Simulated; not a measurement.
# Direct or indirect: AlP (F-43m)

Space group F-43m (No. 216). a = 5.451 Å, b = 5.451 Å, c = 5.451 Å, α = 90.00°, β = 90.00°, γ = 90.00°
```
atom  site  symmetry       x       y       z
   P    4c      -43m  0.2500  0.2500  0.2500
  Al    4a      -43m  0.0000  0.0000  0.0000
```

Method: PBE, independent particles, without spin-orbit coupling, line width 0.15 eV (Gaussian). The band structure gives a fundamental gap of 1.57 eV. The spectrum of vertical transitions near the edge:

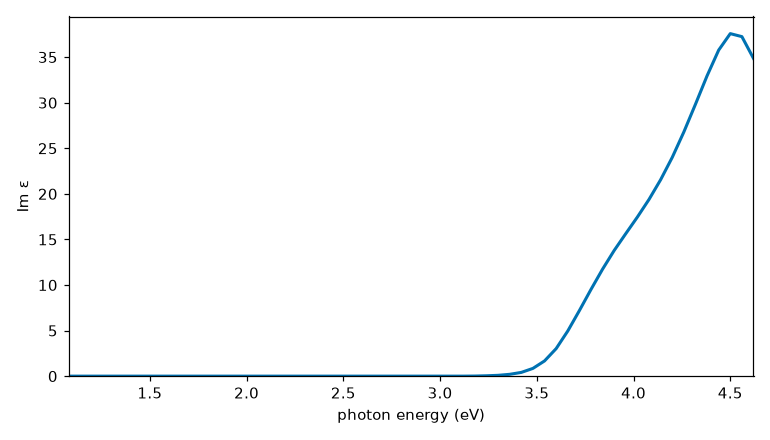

Question: Is the gap direct or indirect, and about where do vertical transitions set in?

Answer: Indirect, by the band path, whose least direct gap is 3.35 eV. The curves fit this: they stay near zero above 1.57 eV and rise only from about 3.3 eV, though a forbidden direct transition would look alike. Lines are broadened by 0.15 eV, which spreads the edge, and phonons, which would give weak absorption from the fundamental gap up, are left out.

Wall times of the underlying runs (PBE, AlP, 2 atoms, k-mesh 7×7×7, cutoff 420 eV), all on 4 threads of Arm Neoverse V1, shared host:

| run | dense mesh | wall time |
| --- | --- | --- |
| SCF and bands | – | 0.8 s |
| SCF and optical response | 10×10×10 | 4.2 s |

[Logs are printed without paths, hosts, clocks, repeated set-up lines and the standing remarks that a program may print on its own settings, such as how far it seeks lower states.]
